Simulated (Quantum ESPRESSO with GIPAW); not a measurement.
# BaZnCO₃F₂: ¹³C shift tensor and powder pattern

BaZnCO₃F₂ (space group P6₃/m, No. 176). GIPAW with PBEsol, as programmed for Quantum ESPRESSO, gave the shielding tensors, after the atoms had been relaxed in the given cell. A straight line, fitted to 5 measured shifts of other solids with a scatter of 0.8 ppm, turns shielding into shift; the zero is tetramethylsilane. The plot shows what the C site would give in a powder that doesn't spin, from the shielding tensor alone; couplings to other nuclei are left out, and 1.8 ppm of broadening is added.

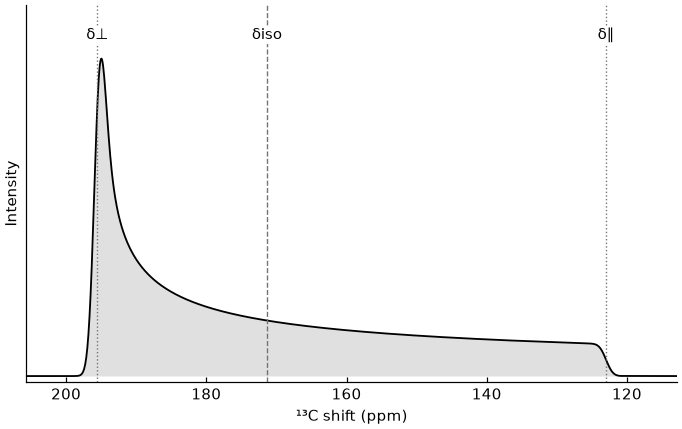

Each C atom has three O at 1.29 Å. Two of the three principal shifts coincide, so the pattern has one high edge at δ⊥ = 195.6 ppm, where the field lies across the unique axis, and runs out at δ∥ = 123.0 ppm, where it lies along it. Far more crystallites have the axis across the field than along it, which is why the edge at δ⊥ is the high one. The span is 72.6 ppm; the mean of the three, 171.4 ppm, is where the line stands under fast magic-angle spinning. The most shielded direction (δ₃₃) stands at right angles to the plane of the three O neighbours.

Values given without a source come from calculations.

Measured cost of this study's runs, whether or not they are used above (PBEsol, BaZnCO3F2, 16 atoms, k-mesh 4×4×2, cutoff 55 Ry), all on 4 MPI ranks of Arm Neoverse V1, shared host:

| program | run | wall time |
| --- | --- | --- |
| Quantum ESPRESSO's pw.x | SCF | 1.9 min |
| Quantum ESPRESSO's gipaw.x | NMR shieldings | 22 min |

Each time is that of one step. Some steps read the files of earlier runs, which need not all be listed here.

[This study's Quantum ESPRESSO runs used a patched development version (8.0dev).]
